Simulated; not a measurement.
# TePb (Fm-3m): ε∞ against k divisions along a1, fitted and tested on a withheld row

System: TePb (Fm-3m), 1 Te and 1 Pb in the cell. Cell as run: a = 4.512, b = 4.512, c = 4.512 Å, angles 60.0, 60.0, 60.0°, 2 atoms. From the study “TePb (Fm-3m): the dielectric response against the k mesh”.

Method: DFT LDA, scalar-relativistic, plane waves, PAW; PAW set soft_1. Settings shared by all rows: cutoff 420 eV. The highest mode without the field stays within 1 cm⁻¹ of its last value from 12 divisions on. Spin-orbit coupling is left out, which can matter for the heavy elements here. The PAW files were made for PBE; the program adapts parts of them to the functional of the run, but their partial waves stay those of PBE, an approximation that was not tested in this session. Only the zone centre was solved, so an instability at another wavevector cannot show here.

One cell throughout; the field response is solved on the k mesh of the run itself.

Computed values, one withheld:

```
k divisions along a1      ε∞
                   4  25.262
                   6  28.341
                   8  29.913
                  10  31.018
                  12  31.701
                  14  32.108
                  16       ?
                  20  32.607
```

In doubt: the program warns that the response may not be converged on this k-mesh (in some of the runs), which bears on dielectric and field responses.

Q: Choose a law, fit it, and give the withheld ε∞ (k divisions along a1 = 16).

**Law.** In an insulator the error of a k mesh falls about exponentially with the number of divisions N, so ε∞ is a straight line in u = exp(−N/N₀); trying N₀ in steps of 0.1 on the rows given, the residuals are least at N₀ = 4.4. Only rows from 6 divisions up are used. In symbols, ε∞ = c0 + c1 u.

**Fit.** Least squares on 6 rows: the means are 0.106434 for u and 30.948 for the value; the sums about the means are Sxx = 0.0405046 and Sxy = -0.712471. So c1 = Sxy/Sxx = -17.5899 and c0 = 30.948 − c1 × 0.106434 = 32.8202.

```
k divisions along a1  computed      fit  computed − fit
                   6    28.341  28.3219          0.0191
                   8    29.913  29.9650         -0.0520
                  10    31.018  31.0079          0.0101
                  12    31.701  31.6699          0.0311
                  14    32.108  32.0900          0.0180
                  20    32.607  32.6335         -0.0265
```

The intercept, 32.82, is this law's estimate for an infinitely dense mesh; one exponential need not hold in the tail.

**Prediction.** At k divisions along a1 = 16 the law predicts 32.3567. The computed value is 32.356, within one unit of its last digit of the prediction. The row lies between fitted rows, so this is an interpolation. The miss is of the size of the rounding of the printed values.

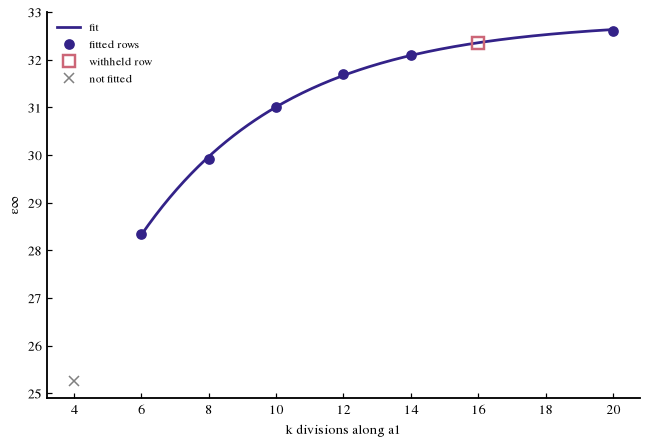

The rows, the fitted law and the withheld row.

Wall times in the study that this comes from, which may hold more runs than are used here (LDA, TePb, 2 atoms, cutoff 420 eV), all on 4 threads of AMD EPYC 7B13 (Zen 3), shared host:

| run | k-mesh | wall time |
| --- | --- | --- |
| cell relaxation | 8×8×8 | 2.4 s |
| cell relaxation | 10×10×10 | 2.7 s |
| cell relaxation | 12×12×12 | 4.1 s |
| DFPT phonons | 4×4×4 | 2.6 s |
| DFPT phonons | 6×6×6 | 4.6 s |
| DFPT phonons | 8×8×8 | 8.5 s |
| DFPT phonons | 10×10×10 | 14 s |
| DFPT phonons | 12×12×12 | 22 s |
| DFPT phonons | 14×14×14 | 32 s |
| DFPT phonons | 16×16×16 | 46 s |
| DFPT phonons | 20×20×20 | 85 s |

[Logs are printed without paths, hosts, clocks, repeated set-up lines and the standing remarks that a program may print on its own settings, such as how far it seeks lower states.]

[Hosts, paths, dates, database ids (printed as entryN), source tags and the programs' standing remarks are cut or masked in the printed files.]
